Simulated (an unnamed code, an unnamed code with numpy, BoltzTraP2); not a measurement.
**ZnO (zincite): deformation potentials from strained cells**

What does a small strain do to the gap and valleys of ZnO (zincite)?

Program: the unnamed code. Level of theory: DFT PBE, scalar-relativistic, plane waves, PAW. Results are calculated unless marked as measured.

**Measured values to reproduce.**

“Effect of Strain and Surface Proximity on the Acceptor Grouping in ZnO” (2023, pmc:10652265) quotes from earlier work for ZnO, wurtzite (bulk crystal): band gap (experimental band gap quoted from earlier work) about 3.38 eV [literature gap quoted in the computational methods as the target for the +U parameters …].

Report form: the programs' logs are mostly left out.

### 1. Set-up

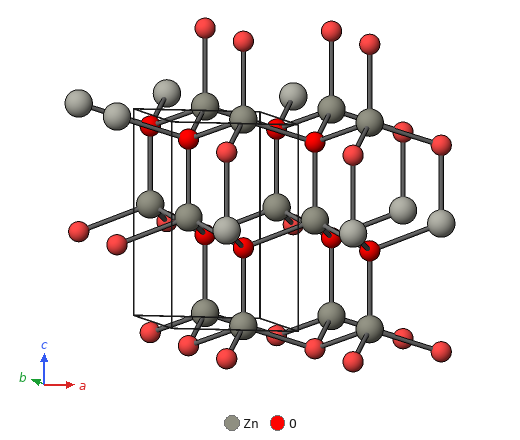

The cell as given, slightly off an axis (zinc grey, oxygen red). 2×2×1 cells are drawn. Some periodic images of atoms are drawn too.

### 2. The cell as tabulated

The cell keeps its given size, so that the results do not carry the functional's error in volume. The ions relax in it.

File input.yaml:

```yaml
crystal:
  lattice:
    - [3.249308, 0.0, 0.0]
    - [-1.624654, 2.813983, 0.0]
    - [0.0, 0.0, 5.205709]
  atoms:
    - { symbol: Zn, position: [0.333333, 0.666667, 0.5] }
    - { symbol: Zn, position: [0.666667, 0.333333, 0.0] }
    - { symbol: O, position: [0.666667, 0.333333, 0.37901] }
    - { symbol: O, position: [0.333333, 0.666667, 0.87901] }
kpoints:
  mp_grid: { grid: [9, 9, 6] }
hamiltonian:
  xc: pbe
scf:
  occupations: { method: gaussian, width: 0.02 }
output:
  forces: true
  stress: true
  eigenvalues: true
  populations: true
  write_density: true
  write_potential: true
  elf: true
  volumetric_format: npy
relax:
  adjacent_minimum: "off"
  f_tol: 0.001
  max_steps: 60
```

Started as:

```
> dft run input.yaml --threads 4 --pin off --max-ram 9216MiB --backend cpu --events-out ev --progress --plain --runs-dir out
```

The job ended after 6.2 s (4 threads of Arm Neoverse V2, shared host; peak memory 0.4 GiB; 23 s of CPU time).

Relaxation path:

| step | energy less that of the first step (eV) | largest force component (eV/Å) |
| --- | --- | --- |
| 1 | 0.0000 | 0.0698 |
| 2 | -0.0002 | 0.0563 |
| 3 | -0.0007 | 0.0023 |
| 4 | -0.0007 | 0.0024 |
| 5 | -0.0007 | 0.0001 |

Forces are held to the 12 operations that the run works with; a distortion that breaks them can't arise in this run.

The relaxed structure:

```xyz
4
Lattice="3.2493 0.0000 0.0000 -1.6247 2.8140 0.0000 0.0000 0.0000 5.2057" Properties=species:S:1:pos:R:3 pbc="T T T"
Zn    0.0000    1.8760    2.5976
Zn    1.6247    0.9380   -0.0053
O     1.6247    0.9380    1.9783
O     0.0000    1.8760    4.5812
```

Numbers from this step:

* free energy: -7773.6672 eV
* pressure: 4.901 GPa
* energy per atom: -1943.4168 eV
* volume per atom: 11.90 Å³
* VBM k: 0, 0, 0
* CBM k: 0, 0, 0
* gap on the ground-state mesh: 0.8035 eV
* direct gap on the ground-state mesh: 0.8035 eV

### 3. Effective masses

The curvature is taken from levels at small steps around each extremum, in 13 directions and at two step lengths.

File input.yaml:

```yaml
crystal:
  lattice:
    - [3.2493078425, 0.0, 0.0]
    - [-1.6246539213, 2.8139831364, 0.0]
    - [0.0, 0.0, 5.205709]
  atoms:
    - { symbol: Zn, position: [0.3333333333, 0.6666666667, 0.4989844651] }
    - { symbol: Zn, position: [0.6666666667, 0.3333333333, -0.0010155349] }
    - { symbol: O, position: [0.6666666667, 0.3333333333, 0.3800255349] }
    - { symbol: O, position: [0.3333333333, 0.6666666667, 0.8800255349] }
kpoints:
  mp_grid: { grid: [9, 9, 6] }
hamiltonian:
  xc: pbe
scf:
  occupations: { method: gaussian, width: 0.01 }
  n_extra_bands: 10
output:
  eigenvalues: true
  eigenstates:
    kpoints:
      - [0.0, 0.0, 0.0]
      - [0.004137147, -0.002068574, 0.0]
      - [0.0, 0.003582875, 0.0]
      - [0.0, 0.0, 0.006628115]
      - [0.002925405, 0.001070772, 0.0]
      - [0.002925405, -0.003996177, 0.0]
      - [0.002925405, -0.001462702, 0.004686785]
      - [0.002925405, -0.001462702, -0.004686785]
      [... 98 more points cut here ...]
checkpoint:
  read: start.run
  write: ck
  compress: false
  write_wavefunctions: false
  write_every: 100000
```

Elapsed: 4.4 s, on 4 threads; peak memory 0.37 GiB.

This step gave:

```yaml
free_energy: -7773.6673 eV
gap: 0.8036 eV
gap_on_the_ground_state_mesh: 0.8036 eV
direct_gap_on_the_ground_state_mesh: 0.8036 eV
least_direct_gap_at_the_extrema: 0.8036 eV
```

Principal masses from central differences at 0.008 and 0.03 1/Å; none where several bands meet, where no mass tensor could be fitted or where the gap at the point is too small for a parabola. Band extrema:

| band | point | k1 | k2 | k3 | valleys in the zone | degeneracy | E - E_VBM (eV) | direct gap there (eV) | m1 (m_e) | m2 (m_e) | m3 (m_e) | DOS mass of one valley (m_e) | conductivity mass (m_e) | non-parabolicity (1/eV) |
| --- | --- | --- | --- | --- | --- | --- | --- | --- | --- | --- | --- | --- | --- | --- |
| conduction | Γ | 0 | 0 | 0 | 1 | 1 | 0.8036 | 0.8036 | 0.145 | 0.145 | 0.148 | 0.146 | 0.146 | - |
| valence | Γ | 0 | 0 | 0 | 1 | 2 | 0 | 0.8036 | - | - | - | - | - | - |

The refined gap is 0.804 eV, within a few meV of the value on the ground-state mesh.

### 4. Strained cell: uniform, +0.5 %

Uniform scaling of the cell gives the volume potentials and the stiffness against it.

The cell differs from the one that the last finished run ended in (a 3.249 → 3.266 Å, b 3.249 → 3.266 Å, c 5.206 → 5.232 Å).

File input.yaml:

```yaml
crystal:
  lattice:
    - [3.2655543818, 0.0, 0.0]
    - [-1.6327771909, 2.828053052, 0.0]
    - [0.0, 0.0, 5.231737545]
  atoms:
    - { symbol: Zn, position: [0.3333333333, 0.6666666667, 0.4989844651] }
    - { symbol: Zn, position: [0.6666666667, 0.3333333333, -0.0010155349] }
    - { symbol: O, position: [0.6666666667, 0.3333333333, 0.3800255349] }
    - { symbol: O, position: [0.3333333333, 0.6666666667, 0.8800255349] }
kpoints:
  mp_grid: { grid: [9, 9, 4] }
hamiltonian:
  xc: pbe
scf:
  occupations: { method: gaussian, width: 0.01 }
  n_extra_bands: 8
output:
  forces: true
  stress: true
  eigenvalues: true
  eigenstates: { kpoints: [[0.0, 0.0, 0.0], [0.0, 0.0, 0.0]] }
  write_potential: true
  volumetric_format: npy
relax:
  adjacent_minimum: "off"
  f_tol: 0.002
  max_steps: 30
```

Run time: 1.8 s. Hardware: 4 threads; peak memory 0.38 GiB.

No atom moved by 0.005 Å in the relaxation.

A gap read on the k-mesh alone can miss the band edges.

From the run's Fermi level; bands 1 to 18 are filled. Levels at the listed points:

| k1 | k2 | k3 | band 16 (eV) | band 17 (eV) | band 18 (eV) | band 19 (eV) | band 20 (eV) | band 21 (eV) |
| --- | --- | --- | --- | --- | --- | --- | --- | --- |
| 0 | 0 | 0 | -0.4724 | -0.3914 | -0.3914 | 0.3913 | 4.771 | 7.815 |
| 0 | 0 | 0 | -0.4724 | -0.3914 | -0.3914 | 0.3913 | 4.771 | 7.815 |

The pressure is 2.72 GPa.

### 5. Strained cell: uniform, -0.5 %

The same strain reversed: the difference of the two runs gives the linear term.

The cell differs from the one that the last finished run ended in (a 3.266 → 3.233 Å, b 3.266 → 3.233 Å, c 5.232 → 5.180 Å).

Changes to input.yaml since step 4:

```diff
@@ -2,5 +2,5 @@
   lattice:
-    - [3.2655543818, 0.0, 0.0]
-    - [-1.6327771909, 2.828053052, 0.0]
-    - [0.0, 0.0, 5.231737545]
+    - [3.2330613033, 0.0, 0.0]
+    - [-1.6165306517, 2.7999132207, 0.0]
+    - [0.0, 0.0, 5.179680455]
   atoms:
```

Run time: 2.3 s. Hardware: 4 threads; peak memory 0.38 GiB; 8.3 s of CPU time.

No atom moved by 0.005 Å in the relaxation.

From the run's Fermi level; bands 1 to 18 are filled. Levels at the listed points:

| k1 | k2 | k3 | band 16 (eV) | band 17 (eV) | band 18 (eV) | band 19 (eV) | band 20 (eV) | band 21 (eV) |
| --- | --- | --- | --- | --- | --- | --- | --- | --- |
| 0 | 0 | 0 | -0.506 | -0.4127 | -0.4127 | 0.4126 | 4.861 | 7.892 |
| 0 | 0 | 0 | -0.506 | -0.4127 | -0.4127 | 0.4126 | 4.861 | 7.892 |

The pressure is 7.23 GPa.

### 6. Strained cell: along x, +0.5 %

A stretch along x gives the potentials and stresses for that axis.

The cell differs from the one that the last finished run ended in (a 3.233 → 3.266 Å, b 3.233 → 3.253 Å, c 5.180 → 5.206 Å).

Changes to input.yaml since step 5:

```diff
@@ -2,5 +2,5 @@
   lattice:
-    - [3.2330613033, 0.0, 0.0]
-    - [-1.6165306517, 2.7999132207, 0.0]
-    - [0.0, 0.0, 5.179680455]
+    - [3.2655543818, 0.0, 0.0]
+    - [-1.6327771909, 2.8139831364, 0.0]
+    - [0.0, 0.0, 5.205709]
   atoms:
```

Wall time 9 s (4 threads); peak memory 0.44 GiB.

No atom moved by 0.005 Å in the relaxation.

From the run's Fermi level; bands 1 to 18 are filled. Levels at the listed points:

| k1 | k2 | k3 | band 16 (eV) | band 17 (eV) | band 18 (eV) | band 19 (eV) | band 20 (eV) | band 21 (eV) |
| --- | --- | --- | --- | --- | --- | --- | --- | --- |
| 0 | 0 | 0 | -0.4874 | -0.4095 | -0.3968 | 0.3968 | 4.787 | 7.857 |
| 0 | 0 | 0 | -0.4874 | -0.4095 | -0.3968 | 0.3968 | 4.787 | 7.857 |

### 7. Strained cell: along x, -0.5 %

The opposite sign, so that central differences cancel the even orders.

The cell differs from the one that the last finished run ended in (a 3.266 → 3.233 Å, b 3.253 → 3.245 Å, γ 120.1 → 119.9°).

Changes to input.yaml since step 6:

```diff
@@ -2,4 +2,4 @@
   lattice:
-    - [3.2655543818, 0.0, 0.0]
-    - [-1.6327771909, 2.8139831364, 0.0]
+    - [3.2330613033, 0.0, 0.0]
+    - [-1.6165306517, 2.8139831364, 0.0]
     - [0.0, 0.0, 5.205709]
```

It took 8.8 s on 4 threads; peak memory 0.43 GiB; 34 s of CPU time.

Hardly anything moved in the relaxation; the energy changed by under 0.2 meV an atom.

From the run's Fermi level; bands 1 to 18 are filled. Levels at the listed points:

| k1 | k2 | k3 | band 16 (eV) | band 17 (eV) | band 18 (eV) | band 19 (eV) | band 20 (eV) | band 21 (eV) |
| --- | --- | --- | --- | --- | --- | --- | --- | --- |
| 0 | 0 | 0 | -0.497 | -0.4129 | -0.4008 | 0.4008 | 4.838 | 7.843 |
| 0 | 0 | 0 | -0.497 | -0.4129 | -0.4008 | 0.4008 | 4.838 | 7.843 |

### 8. Strained cell: along z, +0.5 %

A stretch along z gives the potentials and stresses for that axis.

The cell differs from the one that the last finished run ended in (a 3.233 → 3.249 Å, c 5.206 → 5.232 Å; other edges change by under 0.2 %).

Changes to input.yaml since step 7:

```diff
@@ -2,5 +2,5 @@
   lattice:
-    - [3.2330613033, 0.0, 0.0]
-    - [-1.6165306517, 2.8139831364, 0.0]
-    - [0.0, 0.0, 5.205709]
+    - [3.2493078425, 0.0, 0.0]
+    - [-1.6246539213, 2.8139831364, 0.0]
+    - [0.0, 0.0, 5.231737545]
   atoms:
```

Wall time 5.1 s (4 threads); peak memory 0.38 GiB; 17 s of CPU time.

From the run's Fermi level; bands 1 to 18 are filled. Levels at the listed points:

| k1 | k2 | k3 | band 16 (eV) | band 17 (eV) | band 18 (eV) | band 19 (eV) | band 20 (eV) | band 21 (eV) |
| --- | --- | --- | --- | --- | --- | --- | --- | --- |
| 0 | 0 | 0 | -0.4827 | -0.3951 | -0.3951 | 0.395 | 4.822 | 7.801 |
| 0 | 0 | 0 | -0.4827 | -0.3951 | -0.3951 | 0.395 | 4.822 | 7.801 |

### 9. Strained cell: along z, -0.5 %

The cell differs from the one that the last finished run ended in (c 5.232 → 5.180 Å).

Changes to input.yaml since step 8:

```diff
@@ -4,3 +4,3 @@
     - [-1.6246539213, 2.8139831364, 0.0]
-    - [0.0, 0.0, 5.231737545]
+    - [0.0, 0.0, 5.179680455]
   atoms:
```

The job ended after 4.6 s (4 threads; peak memory 0.39 GiB; 17 s of CPU time).

From the run's Fermi level; bands 1 to 18 are filled. Levels at the listed points:

| k1 | k2 | k3 | band 16 (eV) | band 17 (eV) | band 18 (eV) | band 19 (eV) | band 20 (eV) | band 21 (eV) |
| --- | --- | --- | --- | --- | --- | --- | --- | --- |
| 0 | 0 | 0 | -0.497 | -0.4084 | -0.4084 | 0.4083 | 4.809 | 7.906 |
| 0 | 0 | 0 | -0.497 | -0.4084 | -0.4084 | 0.4083 | 4.809 | 7.906 |

### 10. Deformation potentials

Levels of different cells share no zero. Differences between bands need none; single edges are taken against the potential at the nuclei.

This step: DFT PBE, scalar-relativistic, plane waves, PAW (unnamed code with numpy post-processing).

Numbers from this step:

```yaml
modulus_for_uniform_scaling_voigt: 150.4 GPa
conduction_volume_potential: -4.046 eV, from the electrostatic potential at the nuclei
valence_volume_potential: -2.628 eV, from the electrostatic potential at the nuclei
longitudinal_constants: 204.9, 204.9, 213.9 GPa, along x, y and z of the run's Cartesian frame, ions relaxed
effective_acoustic_potentials: 4.14, 2.66 eV, electrons and holes, as the scattering model takes them: the volume part, with a shear part where a uniaxial potential or b and d were obtained; below cubic symmetry the r.m.s. over the strain directions that were run, each counted once
bulk_modulus: 150.4 GPa
volume_deformation_potential_of_the_gap: -1.418 eV, dE_gap/dlnV
pressure_coefficient_of_the_gap: 9.5 meV/GPa
```

Central differences at +-0.005; hydro per unit volume strain; mean over a degenerate set; potential at the nuclei: smooth potential under a Gaussian of 0.2 Å, mean over atoms; neither reference gives absolute potentials. Deformation, by row:

| strain | band | point | kx (Å⁻¹) | ky (Å⁻¹) | kz (Å⁻¹) | dE/d(strain), from the electrostatic potential at the nuclei (eV) | the same from the deepest semicore band (eV) | lowest branch less the mean (eV) | highest branch less the mean (eV) |
| --- | --- | --- | --- | --- | --- | --- | --- | --- | --- |
| hydro | conduction | Γ | 0 | 0 | 0 | -4.046 | - | - | - |
| hydro | valence | Γ | 0 | 0 | 0 | -2.628 | - | 0 | 0 |
| xx | conduction | Γ | 0 | 0 | 0 | -3.869 | - | - | - |
| xx | valence | Γ | 0 | 0 | 0 | -3.091 | - | -1.238 | 1.238 |
| zz | conduction | Γ | 0 | 0 | 0 | -4.4 | - | - | - |
| zz | valence | Γ | 0 | 0 | 0 | -1.736 | - | 0 | 0 |

One per cent more volume, by uniform scaling, moves the gap of 0.80 eV by -14 meV.

### 11. Summary of results

- modulus for uniform scaling (Voigt): 150.4 GPa
- conduction volume potential: -4.046 eV, from the electrostatic potential at the nuclei
- valence volume potential: -2.628 eV, from the electrostatic potential at the nuclei
- longitudinal constants: 204.9, 204.9, 213.9 GPa, along x, y and z of the run's Cartesian frame, ions relaxed
- effective acoustic potentials: 4.14, 2.66 eV, electrons and holes, as the scattering model takes them: the volume part, with a shear part where a uniaxial potential or b and d were obtained; below cubic symmetry the r.m.s. over the strain directions that were run, each counted once
- bulk modulus: 150.4 GPa
- volume deformation potential of the gap: -1.418 eV, dE_gap/dlnV
- pressure coefficient of the gap: 9.5 meV/GPa

**Reading.** The gap changes by -1.42 eV per unit of uniform volume strain, and by 10 meV per GPa of hydrostatic pressure. Uniform shrinking of the cell opens the gap. Differences between bands need no reference. Shifts of a single edge depend on the reference, and the one used here is not absolute. The cell is held at the given size, where this functional leaves a pressure of 4.9 GPa; gaps, masses and elastic constants belong to that cell. Heavy hole masses rest on level differences of a few meV, which the changing plane-wave count disturbs at this cutoff; they can be off by a quarter.

Calculation against experiment:

| quantity | measured | PBE |
| --- | --- | --- |
| band gap (least gap) (eV) | 3.38 | 0.80 (-2.58 eV) |

Measured values from pmc:10652265 (2023).

How well it matches: The band gap is off by -2.58 eV: a clear miss. Local and semilocal functionals usually give gaps below the measured ones. Zero-point and thermal motion shift the measured gap.

[Launcher and loader lines and one remark on files are left out of these logs.]

[Logs are printed without paths, hosts, clocks, repeated set-up lines and the standing remarks that a program may print on its own settings, such as how far it seeks lower states.]

[Hosts, paths, dates, database ids (printed as entryN), source tags and the programs' standing remarks are cut or masked in the printed files.]
